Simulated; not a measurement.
# Charge state +1 of Tl_Li in LiF (Fm-3m)

One charge state (+1) of a substitutional impurity in LiF (Fm-3m), run in a cell of 54 host atoms with 1 Li taken out and 1 Tl put in.

Calculated with an electronic-structure code; plane-wave PAW DFT, PBEsol; relaxation and single points of a defect supercell at fixed charge in a uniform background.

**1. The starting structure**

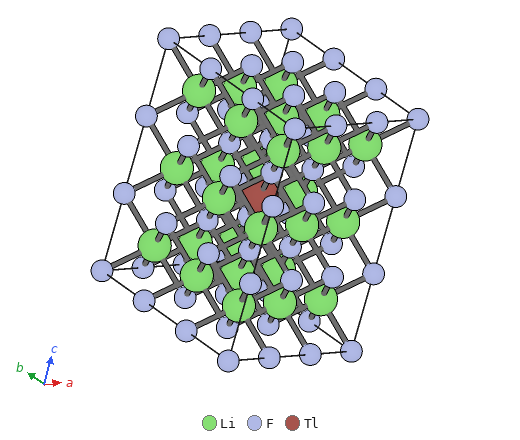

The starting structure, seen from a free direction (lithium green, fluorine light blue, thallium brown). Bonds to atoms that aren't drawn are left out. Some periodic images of atoms are drawn too.

The cell holds 54 atoms: 26 Li, 27 F and 1 Tl. Its edges and angles: a = 8.499 Å, b = 8.499 Å, c = 8.499 Å, α = 60.0°, β = 60.0°, γ = 60.0°. It derives from LiF (space group Fm-3m). Nearest the centre at fractional (0.667, 0.667, 0.333): Tl51 at 0.00 Å, F32 at 2.00 Å, F34 at 2.00 Å, F28 at 2.00 Å, F44 at 2.00 Å, F46 at 2.00 Å, F50 at 2.00 Å, Li35 at 2.83 Å. The cell carries charge +1.

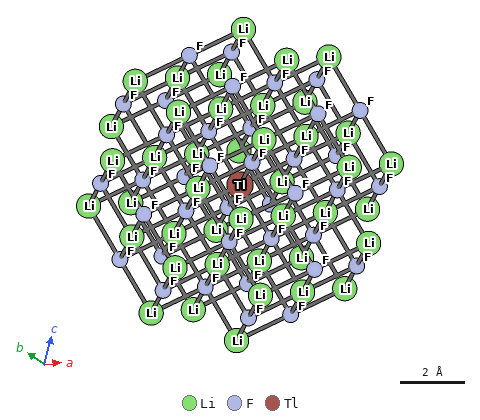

The atoms within 5 Å of the centre.

The host's dielectric constants go in as inputs: 2.09 for the electrons alone, 9.46 with the ions, from a response run on this crystal (DFPT, PBEsol) at that run's own cell.

The cell's shortest repeat is 8.5 Å.

Spin is on, and the cell's moment is fixed at 1 μB.

**2. Geometry, PBEsol**

Each atom starts 0.05 Å or so off its site in a random direction: a symmetric start keeps its symmetry, and would miss off-centre moves and Jahn–Teller distortions. Forces are taken at one point at (¼, ¼, ¼). The cell holds 1 electron fewer than the neutral one, with a uniform background that keeps it neutral on the whole. The electron count is odd, so at least one spin is unpaired; this run locks the moment at 1 μB.

The input, qp1_M1.relax/input.yaml:

```yaml
crystal:
  lattice:
    - [0.0, 6.00988155, 6.00988155]
    - [6.00988155, 0.0, 6.00988155]
    - [6.00988155, 6.00988155, 0.0]
  atoms:
    - { symbol: Li, position: [0.0, 0.0, 0.0] }
    - { symbol: F, position: [0.16666667, 0.16666667, 0.16666667] }
    - { symbol: Li, position: [0.0, 0.0, 0.33333333] }
    - { symbol: F, position: [0.16666667, 0.16666667, 0.5] }
    - { symbol: Li, position: [0.0, 0.0, 0.66666667] }
    - { symbol: F, position: [0.16666667, 0.16666667, 0.83333333] }
    - { symbol: Li, position: [0.0, 0.33333333, 0.0] }
    - { symbol: F, position: [0.16666667, 0.5, 0.16666667] }
    - { symbol: Li, position: [0.0, 0.33333333, 0.33333333] }
    - { symbol: F, position: [0.16666667, 0.5, 0.5] }
    - { symbol: Li, position: [0.0, 0.33333333, 0.66666667] }
    - { symbol: F, position: [0.16666667, 0.5, 0.83333333] }
    - { symbol: Li, position: [0.0, 0.66666667, 0.0] }
    - { symbol: F, position: [0.16666667, 0.83333333, 0.16666667] }
    - { symbol: Li, position: [0.0, 0.66666667, 0.33333333] }
    - { symbol: F, position: [0.16666667, 0.83333333, 0.5] }
    - { symbol: Li, position: [0.0, 0.66666667, 0.66666667] }
    - { symbol: F, position: [0.16666667, 0.83333333, 0.83333333] }
    - { symbol: Li, position: [0.33333333, 0.0, 0.0] }
    - { symbol: F, position: [0.5, 0.16666667, 0.16666667] }
    - { symbol: Li, position: [0.33333333, 0.0, 0.33333333] }
    - { symbol: F, position: [0.5, 0.16666667, 0.5] }
    - { symbol: Li, position: [0.33333333, 0.0, 0.66666667] }
    - { symbol: F, position: [0.5, 0.16666667, 0.83333333] }
    - { symbol: Li, position: [0.33333333, 0.33333333, 0.0] }
    - { symbol: F, position: [0.5, 0.5, 0.16666667] }
    - { symbol: Li, position: [0.33333333, 0.33333333, 0.33333333] }
    - { symbol: F, position: [0.5, 0.5, 0.5] }
    - { symbol: Li, position: [0.33333333, 0.33333333, 0.66666667] }
    - { symbol: F, position: [0.5, 0.5, 0.83333333] }
    - { symbol: Li, position: [0.33333333, 0.66666667, 0.0] }
    - { symbol: F, position: [0.5, 0.83333333, 0.16666667] }
    - { symbol: Li, position: [0.33333333, 0.66666667, 0.33333333] }
    - { symbol: F, position: [0.5, 0.83333333, 0.5] }
    - { symbol: Li, position: [0.33333333, 0.66666667, 0.66666667] }
    - { symbol: F, position: [0.5, 0.83333333, 0.83333333] }
    - { symbol: Li, position: [0.66666667, 0.0, 0.0] }
    - { symbol: F, position: [0.83333333, 0.16666667, 0.16666667] }
    - { symbol: Li, position: [0.66666667, 0.0, 0.33333333] }
    - { symbol: F, position: [0.83333333, 0.16666667, 0.5] }
    - { symbol: Li, position: [0.66666667, 0.0, 0.66666667] }
    - { symbol: F, position: [0.83333333, 0.16666667, 0.83333333] }
    - { symbol: Li, position: [0.66666667, 0.33333333, 0.0] }
    - { symbol: F, position: [0.83333333, 0.5, 0.16666667] }
    - { symbol: Li, position: [0.66666667, 0.33333333, 0.33333333] }
    - { symbol: F, position: [0.83333333, 0.5, 0.5] }
    - { symbol: Li, position: [0.66666667, 0.33333333, 0.66666667] }
    - { symbol: F, position: [0.83333333, 0.5, 0.83333333] }
    - { symbol: Li, position: [0.66666667, 0.66666667, 0.0] }
    - { symbol: F, position: [0.83333333, 0.83333333, 0.16666667] }
    - { symbol: Tl, position: [0.66666667, 0.66666667, 0.33333333] }
    - { symbol: F, position: [0.83333333, 0.83333333, 0.5] }
    - { symbol: Li, position: [0.66666667, 0.66666667, 0.66666667] }
    - { symbol: F, position: [0.83333333, 0.83333333, 0.83333333] }
  host:
    repeats: [3, 3, 3]
    atoms:
      - { symbol: Li, position: [0.0, 0.0, 0.0] }
      - { symbol: F, position: [0.5, 0.5, 0.5] }
total_charge: 1
basis:
  ecutwfc: 420
  xc_grid: 2
hamiltonian:
  xc: pbesol
  pseudopotentials: { kind: paw, paw: { folder: soft_1 }, xc_functional: pbe }
kpoints:
  mp_grid: { grid: [1, 1, 1], shift: [0.25, 0.25, 0.25] }
magnetization:
  spin_polarized: true
  initial_magnetization: 1
  spin_locking: { lock_magnetization: hard }
scf:
  occupations: { method: fixed }
  max_iter: 60
output:
  forces: true
  charged_corrections:
    epsilon: 2.09
    static_epsilon: 9.46
    defect_position: [0.666667, 0.666667, 0.333333]
relax:
  f_tol: 0.02
  max_steps: 80
  random_displacement: { amplitude: 0.05, seed: 4256 }
checkpoint:
  write: "../qp1_M1.relax.run"
  compress: false
  write_wavefunctions: true
  write_every: 100000
```

On the command line:

```sh
$ dft run input.yaml --threads 4 --pin off --max-ram 7536MiB --backend cpu --events-out ev --progress --plain --runs-dir out
```

Numbers of over 12 decimals in the logs are rounded to 6 here.

Output:

```text
[... repeated set-up lines and file paths are left out, and long positions are rounded to six places ...]
Engine: dft, aarch64-unknown-linux-gnu
Pseudopotentials: kind: paw
Pseudopotential: Li, paw, valence charge 3, recommended cutoff 420 eV (normal), soft_1/Li.paw
Pseudopotential: F, paw, valence charge 7, recommended cutoff 420 eV (normal), soft_1/F.paw
Pseudopotential: Tl, paw, valence charge 13, recommended cutoff 420 eV (normal), soft_1/Tl.paw
Functional definition: PBEsol
  exchange = pbesol_x
  correlation = pbesol_c
Crystal: 54 atoms, lattice volume = 434.138 Å³
Basis set: ecut = 420 eV, 8441 PW (Γ), exchange–correlation on 120×120×120 points (8 copies of the dense FFT grid, shifted against one another)
Bands: 194, of which v1, the nominal top of the filled ones, is band 140 counted from 1 (139 counted from 0)
Symmetry: 1 space group operations
k-points: 1
Non-local potential: Li, projectors of the file, l = 0: 3, l = 1: 2, l = 2: 1
Non-local potential: F, projectors of the file, l = 0: 2, l = 1: 2, l = 2: 1
Non-local potential: Tl, projectors of the file, l = 0: 2, l = 1: 2, l = 2: 2, l = 3: 1
PAW form: soft (Blöchl's): semilocal exchange-correlation on the pseudo side does not see the compensation charge
PAW frozen core: F, regenerated for the run's functional, and the local potential with it (the file was generated under x = pbe(κ = 0.804, μ = 0.219515), c = pbe(β = 0.066725))
PAW frozen core: Tl, regenerated for the run's functional, and the local potential with it (the file was generated under x = pbe(κ = 0.804, μ = 0.219515), c = pbe(β = 0.066725))
PAW one-centre angular grid: Li, 110 points (default); XC on 64 Gauss nodes
PAW one-centre angular grid: F, 110 points (default); XC on 64 Gauss nodes
PAW one-centre angular grid: Tl, 590 points (default); XC on 64 Gauss nodes
Initial density: superposition of atomic densities (chi_scale 0.1, normalization cell, long waves kept (reshape's long-wave potential 0.53 eV rms))
Starting moments: Σ|m| = 1 μB on 54 of 54 sites
Initial wavefunctions: pseudopotential atomic-orbital guess
Functional: x = pbesol(κ = 0.804, μ = 0.123457), c = pbesol(β = 0.046)
SCF iter   1: F=—  HF=-38267.451388 eV  |F-HF|=—  |Δ(HF+E_count)|=         —  Δρ=3.88e-2 (↑3.63e-2 ↓3.88e-2)  dr2=2.02e1  dr2_m=1.85e-1  M=1.000 μB ∫|m|=1.036 μB  β_m=0.30  ethr=3.10e-3  ⟨swp⟩=5.0  Hψ=1197  notcnv=0  defer=104
preconditioner: auto → Resta (q_TF=auto, 2.534 Å⁻¹)  ε∞=2.8  [insulator: Δε(μ)=3.742 eV  Ē_g=19.625 eV  n_scr=112 (ndim 8)  ℏωp=26.6 eV  f_vac=0.000  ε∞_Penn≈2.8]
spin=Collinear: Resta preconditioning applied to the charge; magnetization (m = ρ↑ − ρ↓) channel mixes plain (no charge-response kernel on spin).
SCF iter   2: F=—  HF=-38264.983598 eV  |F-HF|=—  |Δ(HF+E_count)|=    2.47e0  Δρ=2.53e-2 (↑2.36e-2 ↓2.53e-2)  dr2=8.16e0  dr2_m=8.65e-2  M=1.000 μB ∫|m|=1.039 μB  β_m=0.53  ethr=3.10e-3  ⟨swp⟩=3.0  Hψ=589  notcnv=0  defer=102
SCF iter   3: F=—  HF=-38264.750408 eV  |F-HF|=—  |Δ(HF+E_count)|=   2.33e-1  Δρ=6.73e-3 (↑6.35e-3 ↓6.73e-3)  dr2=5.06e-1  dr2_m=3.16e-3  M=1.000 μB ∫|m|=1.054 μB  β_m=0.59  ethr=2.93e-3  ⟨swp⟩=3.0  Hψ=596  notcnv=0  defer=95
SCF iter   4: F=—  HF=-38264.790414 eV  |F-HF|=—  |Δ(HF+E_count)|=   4.00e-2  Δρ=1.86e-3 (↑1.86e-3 ↓1.84e-3)  dr2=4.73e-2  dr2_m=1.49e-4  M=1.000 μB ∫|m|=1.062 μB  β_m=0.70  ethr=1.82e-4  ⟨swp⟩=2.5  Hψ=577  notcnv=0  defer=105
SCF iter   5: F=—  HF=-38264.807204 eV  |F-HF|=—  |Δ(HF+E_count)|=   1.68e-2  Δρ=4.03e-4 (↑3.87e-4 ↓4.03e-4)  dr2=1.47e-3  dr2_m=1.13e-5  M=1.000 μB ∫|m|=1.065 μB  β_m=0.85  ethr=1.69e-5  ⟨swp⟩=2.5  Hψ=474  notcnv=0  defer=105
SCF iter   6: F=—  HF=-38264.809769 eV  |F-HF|=—  |Δ(HF+E_count)|=   2.57e-3  Δρ=2.57e-4 (↑2.57e-4 ↓2.53e-4)  dr2=6.02e-4  dr2_m=1.28e-6  M=1.000 μB ∫|m|=1.064 μB  β_m=0.71  ethr=5.27e-7  ⟨swp⟩=2.0  Hψ=527  notcnv=0  defer=105
SCF iter   7: F=—  HF=-38264.809656 eV  |F-HF|=—  |Δ(HF+E_count)|=   1.13e-4  Δρ=3.96e-5 (↑3.96e-5 ↓3.89e-5)  dr2=1.64e-5  dr2_m=1.49e-7  M=1.000 μB ∫|m|=1.064 μB  β_m=0.76  ethr=2.16e-7  ⟨swp⟩=2.0  Hψ=524  notcnv=0  defer=105
SCF iter   8: F=-38264.809667 eV  HF=-38264.809667 eV  |F-HF|=5.60e-7  |Δ(HF+E_count)|=   1.07e-5  Δρ=9.75e-6 (↑9.75e-6 ↓9.17e-6)  dr2=1.04e-6  dr2_m=5.77e-9  M=1.000 μB ∫|m|=1.064 μB  ethr=3.58e-9  ⟨swp⟩=3.0  Hψ=902  notcnv=0
SCF 1 converged in 8 iterations: F = -38264.809667 eV  dr2 = 1.04e-6
  greatest PAW one-centre occupation: 1.000 electrons in one spin orbital (limit 2), on the Li atom at site 36 (counted from 0), in its partial waves of l = 0
relax step   1: F+E_penalty+E_count = -38264.80966729 eV  Δ(F+E_penalty+E_count) = +0.000e0 eV  max|allowed force component| = 7.532e0 eV/Å  Δτ_max = 0.0000 Å  (8 SCF iters, dr2 threshold 1.00e-5 eV, accepted)
[... the SCF cycles and remarks between the steps are left out from here to the last step ...]
relax step   2: F+E_penalty+E_count = -38269.42768271 eV  Δ(F+E_penalty+E_count) = -4.618e0 eV  max|allowed force component| = 1.770e0 eV/Å  Δτ_max = 0.1964 Å  (6 SCF iters, dr2 threshold 1.00e-4 eV, accepted)
relax step   3: F+E_penalty+E_count = -38270.10274918 eV  Δ(F+E_penalty+E_count) = -6.751e-1 eV  max|allowed force component| = 2.258e-1 eV/Å  Δτ_max = 0.1553 Å  (6 SCF iters, dr2 threshold 1.00e-4 eV, accepted)
relax step   4: F+E_penalty+E_count = -38270.01467857 eV  Δ(F+E_penalty+E_count) = +8.807e-2 eV  max|allowed force component| = 4.076e-1 eV/Å  Δτ_max = 0.2000 Å  (8 SCF iters, dr2 threshold 3.19e-6 eV, rejected (line search))
relax step   5: F+E_penalty+E_count = -38270.18100192 eV  Δ(F+E_penalty+E_count) = -7.825e-2 eV  max|allowed force component| = 7.894e-2 eV/Å  Δτ_max = 0.0496 Å  (9 SCF iters, accepted)
SCF iter   1: F=—  HF=-38270.184749 eV  |F-HF|=—  |Δ(HF+E_count)|=         —  Δρ=7.50e-4 (↑6.79e-4 ↓7.50e-4)  dr2=4.01e-3  dr2_m=1.32e-4  M=1.000 μB ∫|m|=1.081 μB  β_m=0.30  ethr=5.91e-6  ⟨swp⟩=5.0  Hψ=736  notcnv=0  defer=104
SCF iter   2: F=—  HF=-38270.184875 eV  |F-HF|=—  |Δ(HF+E_count)|=   1.26e-4  Δρ=5.21e-4 (↑4.68e-4 ↓5.21e-4)  dr2=1.83e-3  dr2_m=6.45e-5  M=1.000 μB ∫|m|=1.081 μB  β_m=0.60  ethr=1.44e-6  ⟨swp⟩=2.0  Hψ=414  notcnv=0  defer=103
SCF iter   3: F=—  HF=-38270.185221 eV  |F-HF|=—  |Δ(HF+E_count)|=   3.46e-4  Δρ=7.47e-5 (↑6.80e-5 ↓7.47e-5)  dr2=6.77e-5  dr2_m=9.36e-7  M=1.000 μB ∫|m|=1.081 μB  β_m=0.67  ethr=6.58e-7  ⟨swp⟩=2.0  Hψ=464  notcnv=0  defer=105
SCF iter   4: F=—  HF=-38270.185810 eV  |F-HF|=—  |Δ(HF+E_count)|=   5.89e-4  Δρ=3.48e-5 (↑3.21e-5 ↓3.48e-5)  dr2=1.21e-5  dr2_m=5.70e-8  M=1.000 μB ∫|m|=1.081 μB  β_m=0.64  ethr=2.43e-8  ⟨swp⟩=2.0  Hψ=513  notcnv=0  defer=101
SCF iter   5: F=—  HF=-38270.185808 eV  |F-HF|=—  |Δ(HF+E_count)|=   2.02e-6  Δρ=8.91e-6 (↑8.59e-6 ↓8.91e-6)  dr2=7.88e-7  dr2_m=1.11e-8  M=1.000 μB ∫|m|=1.081 μB  β_m=0.78  ethr=4.34e-9  ⟨swp⟩=2.0  Hψ=514  notcnv=0  defer=101
SCF iter   6: F=—  HF=-38270.185809 eV  |F-HF|=—  |Δ(HF+E_count)|=   4.48e-7  Δρ=5.84e-6 (↑5.09e-6 ↓5.84e-6)  dr2=3.15e-7  dr2_m=2.12e-9  M=1.000 μB ∫|m|=1.081 μB  β_m=0.69  ethr=3.58e-11  ⟨swp⟩=3.5  Hψ=955  notcnv=0
SCF iter   7: F=-38270.185809 eV  HF=-38270.185809 eV  |F-HF|=3.20e-10  |Δ(HF+E_count)|=   3.46e-8  Δρ=1.10e-6 (↑1.07e-6 ↓1.10e-6)  dr2=1.31e-8  dr2_m=1.16e-10  M=1.000 μB ∫|m|=1.081 μB  ethr=3.58e-11  ⟨swp⟩=1.0  Hψ=910  notcnv=0
SCF 6 converged in 7 iterations: F = -38270.185809 eV  dr2 = 1.31e-8
relax step   6: F+E_penalty+E_count = -38270.18580878 eV  Δ(F+E_penalty+E_count) = -4.807e-3 eV  max|allowed force component| = 5.679e-3 eV/Å  Δτ_max = 0.0132 Å  (7 SCF iters, accepted)
NSCF: frozen V_eff on 1 k-points
the band table was solved once a step of the walk had ended and its energy, with any forces and stress, was formed, with the checks that follow a solve (1893 applications of the Hamiltonian). They found nothing against the state; [...]
SCF converged after 7 iterations
Stability checked in part: among states of this total moment the steps that led to this state did not find it unstable. No probe was made; neither looks for a lower state of another moment (fixed_total_moment; see scf.lower_state_search)
Magnetization: 1.0000 μB (140.0000 up, 139.0000 down)
Absolute magnetization: 1.0498 μB (∫|ρ↑−ρ↓|, with the PAW one-centre terms)
Spin contamination: 0.0004 ħ² per cell (⟨S²⟩ above its minimum at these occupations)
Per-site moments (μB) at R_I (Å): [(0.00158228, 0.756418), (-8.83398524424246e-5, 0.791449), (5.203519866788704e-5, 0.823472), [... 51 left out ...]
Free energy (F): -38270.185809 eV
Harris-Foulkes:  -38270.185809 eV  (|F-HF|=3.20e-10)
Internal energy: -38270.185809 eV  (E = F + TS)
E sigma→0 (E₀):  -38270.185809 eV
Fermi energy:    5.083272 (↑ 5.083272, ↓ 1.762115) eV
--- Per-component energies (eV) ---
  E_band       = -2927.666461
  E_kinetic    = 6078.543244
  E_local      = -17864.158661  (includes V_loc(G=0)·N_el)
  E_nonlocal   = 2180.625226
  E_hartree    = 6209.706961
  E_xc         = -2486.452594
  E_vxc        = -3097.792118  (∫ρ·V_xc dr)
  E_paw        = -15985.133762  (= ΣΔE_a)
  E_vpaw       = -2644.322231  (= ΣTr[D̂ρ^β])
  E_aug_tail   = 0.025784  (compensation charges beyond the density's cutoff)
  E_ewald      = -16404.526293
  E_core_change = 1.184285  (= ΣΔE_core)
  E_smearing   = -0.000000  (= −TS)
  E_closure    = 0.000000  (closes the sum)
  E_deformation_potential = 16.460212  (in the stress; not in F)
  Σ components = -38270.185809   (vs F -38270.185809, Δ=0.00e0)
--- Forces (eV/Å), atoms counted from 1 ---
  atom   1  Li    -0.00068206    -0.00061915    -0.00439049
  atom   2  F     -0.00012116    -0.00167300    -0.00073786
  [... 25 atoms left out ...]
  atom  28  F     -0.00181559    -0.00050631    -0.00127018
  [... 3 atoms left out ...]
  atom  32  F      0.00104258     0.00017061    -0.00078039
  [... 1 atom left out ...]
  atom  34  F      0.00005239    -0.00016459    -0.00133858
  atom  35  Li    -0.00043527    -0.00010552     0.00082018
  [... 8 atoms left out ...]
  atom  44  F     -0.00263866    -0.00035518    -0.00025693
  [... 1 atom left out ...]
  atom  46  F      0.00367377     0.00188877    -0.00178075
  atom  47  Li     0.00018610     0.00046469     0.00150262
  [... 2 atoms left out ...]
  atom  50  F      0.00567876    -0.00163622     0.00228602
  atom  51  Tl     0.00186901    -0.00122601     0.00006535
  [... 1 atom left out ...]
  atom  53  Li    -0.00239465    -0.00015166    -0.00130930
  [... 1 atom left out ...]
  max |Σ_I F_I| component: 2.49e-5 eV/Å
--- Charged-cell corrections in eV (Makov–Payne, q = +1.000 e, ε = 9.460) ---
  F (periodic)     = -38270.185809  (uncorrected; the corrections below are reported, never added to it)
  E_corr1          = +0.290309  (monopole, q²α_M/2εL)
  F Makov-Payne    = -38269.895499  (F + E_corr1; no measured alignment; for a localised charge, not one spread in a band: unchecked)
  no potential alignment in this run, which stands beside a crystal: run the host's input off dft write-host-input, and read the two finished runs by dft place-levels (neither reads a slab, a wire or a sheet, whose cell leaves a vacuum)
--- Band table (eV) ---
  k-point 0 ↑: bands = ["-38.3962", "-38.3781", "-38.3779", "-38.3775", [... 186 left out ...] "19.0232", "19.1795", "19.1812", "19.2170"]
  k-point 0 ↓: bands = ["-38.3957", "-38.3776", "-38.3774", "-38.3770", [... 186 left out ...] "19.0507", "19.2129", "19.2144", "19.2391"]
--- Relaxed structure (6 steps of the walk, 5 accepted, 0 SCFs on fresh bases) ---
  F+E_penalty+E_count = -38270.18580878 eV   max|allowed force component| = 5.679e-3 eV/Å
  atoms:
    - { symbol: Li, position: [0.006919, 0.006677, -0.006697] }
    - { symbol: F, position: [0.167338, 0.167080, 0.165573] }
    [... 25 atoms left out ...]
    - { symbol: F, position: [0.480221, 0.480021, 0.518673] }
    [... 3 atoms left out ...]
    - { symbol: F, position: [0.480345, 0.852852, 0.145647] }
    [... 1 atom left out ...]
    - { symbol: F, position: [0.481712, 0.854327, 0.519835] }
    - { symbol: Li, position: [0.318875, 0.667073, 0.681288] }
    [... 8 atoms left out ...]
    - { symbol: F, position: [0.853012, 0.480033, 0.145871] }
    [... 1 atom left out ...]
    - { symbol: F, position: [0.854632, 0.481307, 0.519615] }
    - { symbol: Li, position: [0.667267, 0.318654, 0.681250] }
    [... 2 atoms left out ...]
    - { symbol: F, position: [0.854677, 0.853803, 0.146970] }
    - { symbol: Tl, position: [0.667215, 0.667125, 0.332915] }
    [... 1 atom left out ...]
    - { symbol: Li, position: [0.667546, 0.667486, 0.681004] }
    [... 1 atom left out ...]
```

Wall time 55 s (4 threads of Arm Neoverse V1, shared host); peak memory 1.3 GiB.

Step by step:

```tsv
step	energy less that of the first step (eV)	largest force component (eV/Å)
1	0.0000	7.5321
2	-4.6180	1.7703
3	-5.2931	0.2258
4	-5.2050	0.4076
5	-5.3713	0.0789
6	-5.3761	0.0057
```

Relaxation step 4 was tried and not accepted.

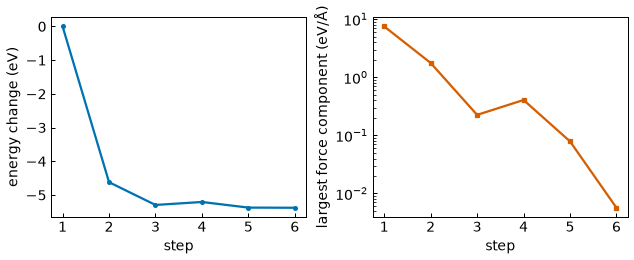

Energy and largest force along the relaxation.

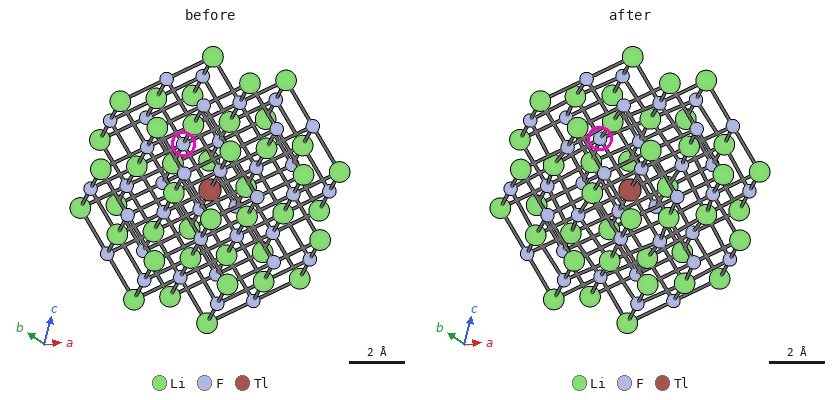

Before and after: the atoms that start within 5 Å of the centre. F34, which moves most, is ringed if it is among them.

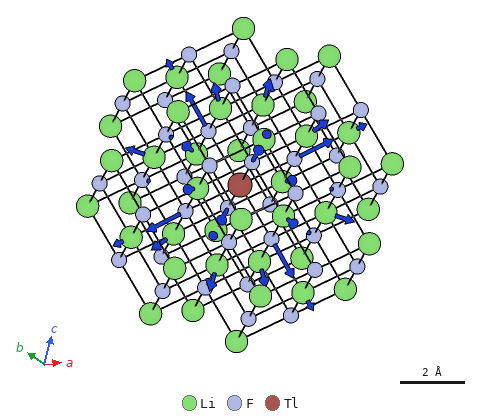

Displacements in the relaxation from the typed sites near the centre, exaggerated, the mean shift taken out; the longest in the cell stands for 0.25 Å.

The atoms that moved most (Å, from the sites as typed, ahead of the random displacement, the mean shift of all atoms taken out):

```tsv
atom	dx	dy	dz	length
F34	0.246	0.008	0.010	0.246
F28	-0.007	-0.008	-0.246	0.246
F32	-0.009	-0.245	-0.007	0.246
F46	0.006	0.245	0.009	0.245
F50	0.005	0.009	0.245	0.245
F44	-0.245	-0.008	-0.008	0.245
Li33	-0.003	-0.091	-0.091	0.129
Li39	0.092	0.003	0.090	0.129
```

The largest force component ends at 0.0057 eV/Å, within the tolerance of 0.02 eV/Å. The energy fell by 5.38 eV, counted from the randomly displaced start.

Neighbours of Tl51 at the end:

```tsv
atom	distance (Å)
F28	2.248
F46	2.248
F34	2.248
F44	2.249
F32	2.249
F50	2.249
Li35	2.961
Li21	2.961
Li47	2.961
Li33	2.961
Li49	2.961
Li53	2.961
Li37	2.962
Li45	2.962
Li15	2.962
Li39	2.962
```

(Part 1 of 2 ends here.)

[Logs are printed without paths, hosts, clocks, repeated set-up lines and the standing remarks that a program may print on its own settings, such as how far it seeks lower states.]

[Hosts, paths, dates, database ids (printed as entryN), source tags and the programs' standing remarks are cut or masked in the printed files.]

[A defect's name tells the site on which it was built; relaxed atoms can leave that site.]

[For some hosts the program warned that the k-mesh of the response run may be too coarse for force constants and the static dielectric constant; such warnings are not shown here.]
